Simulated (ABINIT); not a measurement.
**Phonon calculation, with input and output: AlCu (part 1 of 2)**

System: AlCu (Pm-3m, 2 atoms in the cell).
Method: Kohn-Sham DFT of a periodic cell, LDA, PseudoDojo NC SR LDA v0.4.1 standard, no spin polarisation (ABINIT 10.8.3).

The structure derives from a Materials Project entry.

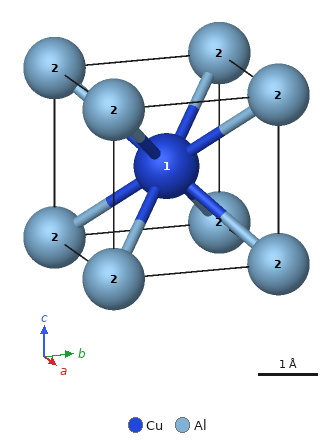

*The input geometry (ball-and-stick view of the cell of the calculation, seen slightly off an axis; atoms are numbered from 1 in the order of the input). An atom can appear more than once, as a periodic image.*

Near neighbours in the periodic cell (some may lie outside the picture): Cu has 8 Al at 2.60 Å; Al has 8 Cu at 2.60 Å.

### The input
```
# Datasets
ndtset 2

# Pseudopotentials
pp_dirpath "./"
pseudos "Cu.upf, Al.upf"

# Structure
acell 2.997509 2.997509 2.997509 Angstrom
rprim
     1.0000000000     0.0000000000     0.0000000000
     0.0000000000     1.0000000000     0.0000000000
     0.0000000000     0.0000000000     1.0000000000
ntypat 2
znucl 29 13
natom 2
typat 1 2
xred
            1/2            1/2            1/2
            0.0            0.0            0.0

# Plane-wave basis
ecut 46.0

# k points
ngkpt 12 12 12
nshiftk 1
shiftk 0.0 0.0 0.0

# Exchange and correlation
ixc 7

# Bands and occupations
nband 19
occopt 3
tsmear 0.2 eV

# SCF cycle
nstep 80

# Output
prteig 0
prtebands 0
prtwf 0
prtden 0
prtpot 0

# Dataset 1: ground state
kptopt1 1
tolvrs1 1.0e-15
prtwf1 1
tolwfr1 1.0e-14
nbdbuf1 4
nline1 6

# Dataset 2: response at q = 0 to atomic displacements
rfphon2 1
rfatpol2 1 2
rfdir2 1 1 1
getwfk2 1
kptopt2 2
nqpt2 1
qpt2 0.0 0.0 0.0
tolvrs2 1.0e-8
```

### File mrgddb.in
```
merged_DDB
AlCu
2
runo_DS1_DDB
runo_DS2_DDB
```

### File anaddb.abi
```
ddb_filepath "merged_DDB"
output_file "anaddb.abo"
outdata_prefix "ana"
asr 2
chneut 0
dipdip 0
dieflag 0
enunit 0
eivec 1
nph1l 1
qph1l 0.0 0.0 0.0 1.0
```

Launch command:
```bash
mpirun --bind-to none -np 4 abinit run.abi > log 2>&1
mrgddb < mrgddb.in > mrgddb.log 2>&1
anaddb anaddb.abi > anaddb.log 2>&1
```

### Log
```
.Version 10.8.3 of ABINIT
 DATASET    1 : space group Pm -3 m (#221); Bravais cP (primitive cubic)
================================================================================
 Values of the parameters that define the memory need for DATASET  1.
     intxc =       0    ionmov =       0      iscf =       7    lmnmax =       6
     lnmax =       6     mgfft =      36  mpssoang =       3    mqgrid =    3001
     natom =       2  nloc_mem =       1    nspden =       1   nspinor =       1
    nsppol =       1      nsym =      48    n1xccc =    2501    ntypat =       2
    occopt =       3   xclevel =       1
       mpw =        2731          nfft =       46656          nkpt =          84
================================================================================
================================================================================

 DATASET    2 : space group Pm -3 m (#221); Bravais cP (primitive cubic)
================================================================================
 Values of the parameters that define the memory need for DATASET  2 (RF).
     intxc =       0      iscf =       7    lmnmax =       6     lnmax =       6
     mgfft =      36  mpssoang =       3    mqgrid =    3001     natom =       2
  nloc_mem =       1    nspden =       1   nspinor =       1    nsppol =       1
      nsym =      48    n1xccc =    2501    ntypat =       2    occopt =       3
   xclevel =       1
      nfft =       46656          nkpt =         868
================================================================================
================================================================================

--------------------------------------------------------------------------------
------------- Echo of variables that govern the present computation ------------
--------------------------------------------------------------------------------
 -outvars: echo values of preprocessed input variables --------
            acell      5.6644710699E+00  5.6644710699E+00  5.6644710699E+00 Bohr
              amu      6.35460000E+01  2.69815390E+01
             ecut      4.60000000E+01 Hartree
           getwfk1          0
           getwfk2          1
                       outvar_i_n : Printing only first  50 k-points.
              ixc           7
           jdtset        1    2
                       outvar_i_n : Printing only first  50 k-points.
           kptopt1          1
           kptopt2          2
         kptrlatt       12    0    0      0   12    0      0    0   12
          kptrlen      6.79736528E+01
            natom           2
            nband1         19
            nband2         19
           nbdbuf1          4
           nbdbuf2          2
           ndtset           2
            ngfft          36      36      36
             nkpt1         84
             nkpt2        868
            nline1          6
            nline2          4
             nqpt1          0
             nqpt2          1
            nstep          80
             nsym          48
           ntypat           2
                       prtocc : prtvol=0, do not print more k-points.
                       prtocc : prtvol=0, do not print more k-points.
           occopt           3
        optdriver1          0
        optdriver2          1
           prtden           0
        prtebands           0
           prteig           0
            prtwf1          1
            prtwf2          0
           rfphon1          0
           rfphon2          1
          spgroup         221
           tolvrs1     1.00000000E-15
           tolvrs2     1.00000000E-08
           tolwfr1     1.00000000E-14
           tolwfr2     0.00000000E+00
           tsmear      7.34986444E-03 Hartree
            typat      1  2
                       outvars : Printing only first  50 k-points.
           xangst      1.4987545000E+00  1.4987545000E+00  1.4987545000E+00
                       0.0000000000E+00  0.0000000000E+00  0.0000000000E+00
            xcart      2.8322355350E+00  2.8322355350E+00  2.8322355350E+00
                       0.0000000000E+00  0.0000000000E+00  0.0000000000E+00
             xred      5.0000000000E-01  5.0000000000E-01  5.0000000000E-01
                       0.0000000000E+00  0.0000000000E+00  0.0000000000E+00
            znucl       29.00000   13.00000

================================================================================

 chkinp: Checking input parameters for consistency, jdtset=   1.

 chkinp: Checking input parameters for consistency, jdtset=   2.

================================================================================
== DATASET  1 ==================================================================

--- !DatasetInfo
iteration_state: {dtset: 1, }
dimensions: {natom: 2, nkpt: 84, mband: 19, nsppol: 1, nspinor: 1, nspden: 1, mpw: 2731, }
cutoff_energies: {ecut:  46.0, pawecutdg:  -1.0, }
electrons: {nelect:   2.20000000E+01, charge:   0.00000000E+00, occopt:   3.00000000E+00, tsmear:   7.34986444E-03, }
meta: {optdriver: 0, ionmov: 0, optcell: 0, iscf: 7, paral_kgb: 0, }
...

 Exchange-correlation functional for the present dataset will be:
  LDA: Perdew-Wang 92 LSD fit to Ceperley-Alder data - ixc=7
  J.P.Perdew and Y.Wang, PRB 45, 13244 (1992)

 Real(R)+Recip(G) space primitive vectors, cartesian coordinates (Bohr,Bohr^-1):
 R(1)=  5.6644711  0.0000000  0.0000000  G(1)=  0.1765390  0.0000000  0.0000000
 R(2)=  0.0000000  5.6644711  0.0000000  G(2)=  0.0000000  0.1765390  0.0000000
 R(3)=  0.0000000  0.0000000  5.6644711  G(3)=  0.0000000  0.0000000  0.1765390
 Unit cell volume ucvol=  1.8175154E+02 bohr^3
 Angles (23,13,12)=  9.00000000E+01  9.00000000E+01  9.00000000E+01 degrees

 getcut: wavevector=  0.0000  0.0000  0.0000  ngfft=  36  36  36
         ecut(hartree)=     46.000   => boxcut(ratio)=   2.08161

--- Pseudopotential description ------------------------------------------------
- pspini: atom type   1  psp file is ./Cu.upf
  29.00000  19.00000  180309                  znucl, zion, pspdat
12 -1012 2 -1 1456                            pspcod,pspxc,lmax,lloc,mmax
     nproj     2     2     2

- pspini: atom type   2  psp file is ./Al.upf
  13.00000   3.00000  180309                  znucl, zion, pspdat
12 -1012 2 -1 1854                            pspcod,pspxc,lmax,lloc,mmax
     nproj     2     2     2

   4.91315214E+02                                ecore*ucvol(ha*bohr**3)
--------------------------------------------------------------------------------

================================================================================

--- !BeginCycle
iteration_state: {dtset: 1, }
solver: {iscf: 7, nstep: 80, nline: 6, wfoptalg: 0, }
tolerances: {tolwfr: 1.00E-14, tolvrs: 1.00E-15, }
...

     iter   Etot(hartree)      deltaE(h)  residm     vres2
 ETOT  1  -191.47837477574    -1.915E+02 3.090E-01 1.043E+03
 ETOT  2  -191.15475905741     3.236E-01 1.494E-04 2.743E+03
 ETOT  3  -191.82020117482    -6.654E-01 1.090E-02 8.674E+01
 ETOT  4  -191.83281375104    -1.261E-02 1.083E-04 2.307E+01
 ETOT  5  -191.83714578901    -4.332E-03 2.001E-04 2.771E+00
 ETOT  6  -191.83775874311    -6.130E-04 1.174E-05 3.465E-03
 ETOT  7  -191.83775957884    -8.357E-07 2.232E-08 1.796E-04
 ETOT  8  -191.83775962041    -4.157E-08 7.953E-10 1.695E-08
 ETOT  9  -191.83775962043    -1.879E-11 4.055E-14 5.566E-09
 ETOT 10  -191.83775962043     6.537E-12 2.740E-14 1.304E-11
 ETOT 11  -191.83775962043    -8.527E-14 8.465E-15 6.324E-14
 ETOT 12  -191.83775962044    -1.469E-11 2.194E-14 1.184E-15
 ETOT 13  -191.83775962043     1.091E-11 8.421E-15 4.839E-17

 At SCF step   13  max residual=  8.42E-15 < tolwfr=  1.00E-14 AND vres2   =  4.84E-17 < tolvrs=  1.00E-15 =>converged.

 Cartesian components of stress tensor (hartree/bohr^3)
  sigma(1 1)=  3.02446896E-04  sigma(3 2)=  0.00000000E+00
  sigma(2 2)=  3.02446896E-04  sigma(3 1)=  0.00000000E+00
  sigma(3 3)=  3.02446896E-04  sigma(2 1)=  0.00000000E+00

--- !ResultsGS
iteration_state: {dtset: 1, }
comment   : Summary of ground state results
lattice_vectors:
- [  5.6644711,   0.0000000,   0.0000000, ]
- [  0.0000000,   5.6644711,   0.0000000, ]
- [  0.0000000,   0.0000000,   5.6644711, ]
lattice_lengths: [   5.66447,    5.66447,    5.66447, ]
lattice_angles: [ 90.000,  90.000,  90.000, ] # degrees, (23, 13, 12)
lattice_volume:   1.8175154E+02
convergence: {deltae:  1.091E-11, res2:  4.839E-17, residm:  8.421E-15, diffor: null, }
etotal    :  -1.91837760E+02
entropy   :   0.00000000E+00
fermie    :   3.52485364E-01
cartesian_stress_tensor: # hartree/bohr^3
- [  3.02446896E-04,   0.00000000E+00,   0.00000000E+00, ]
- [  0.00000000E+00,   3.02446896E-04,   0.00000000E+00, ]
- [  0.00000000E+00,   0.00000000E+00,   3.02446896E-04, ]
pressure_GPa:  -8.8983E+00
xred      :
- [  5.0000E-01,   5.0000E-01,   5.0000E-01, Cu]
- [  0.0000E+00,   0.0000E+00,   0.0000E+00, Al]
cartesian_forces: # hartree/bohr
- [ -0.00000000E+00,  -0.00000000E+00,  -0.00000000E+00, ]
- [ -0.00000000E+00,  -0.00000000E+00,  -0.00000000E+00, ]
force_length_stats: {min:   0.00000000E+00, max:   0.00000000E+00, mean:   0.00000000E+00, }
...

 Integrated electronic density in atomic spheres:
 ------------------------------------------------
 Atom  Sphere_radius  Integrated_density
    1        2.00000         17.37199255
    2        2.00000          0.89276446
================================================================================

 ----iterations are completed or convergence reached----

 Mean square residual over all n,k,spin=   19.910E-16; max=  84.208E-16
 reduced coordinates (array xred) for    2 atoms
       0.500000000000      0.500000000000      0.500000000000
       0.000000000000      0.000000000000      0.000000000000
 rms dE/dt=  0.0000E+00; max dE/dt=  0.0000E+00; dE/dt below (all hartree)
    1       0.000000000000      0.000000000000      0.000000000000
    2       0.000000000000      0.000000000000      0.000000000000

 cartesian coordinates (angstrom) at end:
    1      1.49875450000000     1.49875450000000     1.49875450000000
    2      0.00000000000000     0.00000000000000     0.00000000000000

 cartesian forces (hartree/bohr) at end:
    1     -0.00000000000000    -0.00000000000000    -0.00000000000000
    2     -0.00000000000000    -0.00000000000000    -0.00000000000000
 frms,max,avg= 0.0000000E+00 0.0000000E+00   0.000E+00  0.000E+00  0.000E+00 h/b

 cartesian forces (eV/Angstrom) at end:
    1     -0.00000000000000    -0.00000000000000    -0.00000000000000
    2     -0.00000000000000    -0.00000000000000    -0.00000000000000
 frms,max,avg= 0.0000000E+00 0.0000000E+00   0.000E+00  0.000E+00  0.000E+00 e/A
 length scales=  5.664471069944  5.664471069944  5.664471069944 bohr
              =  2.997509000000  2.997509000000  2.997509000000 angstroms
 Fermi (or HOMO) energy (hartree) =   0.35249   Average Vxc (hartree)=  -0.43477
 Eigenvalues (hartree) for nkpt=  84  k points:
 kpt#   1, nband= 19, wtk=  0.00058, kpt=  0.0000  0.0000  0.0000 (reduced coord)
  -3.80371   -2.25447   -2.25447   -2.25447   -0.06673    0.17684    0.17684    0.21393
   0.21393    0.21393    0.49379    0.49379    0.49379    0.59217    0.59217    0.71165
   1.02634    1.02634    1.02634
      occupation numbers for kpt#   1
   2.00000    2.00000    2.00000    2.00000    2.00000    2.00000    2.00000    2.00000
   2.00000    2.00000    0.00000    0.00000    0.00000    0.00000    0.00000    0.00000
   0.00000    0.00000    0.00000
 prteigrs : prtvol=0 or 1, do not print more k-points.
```
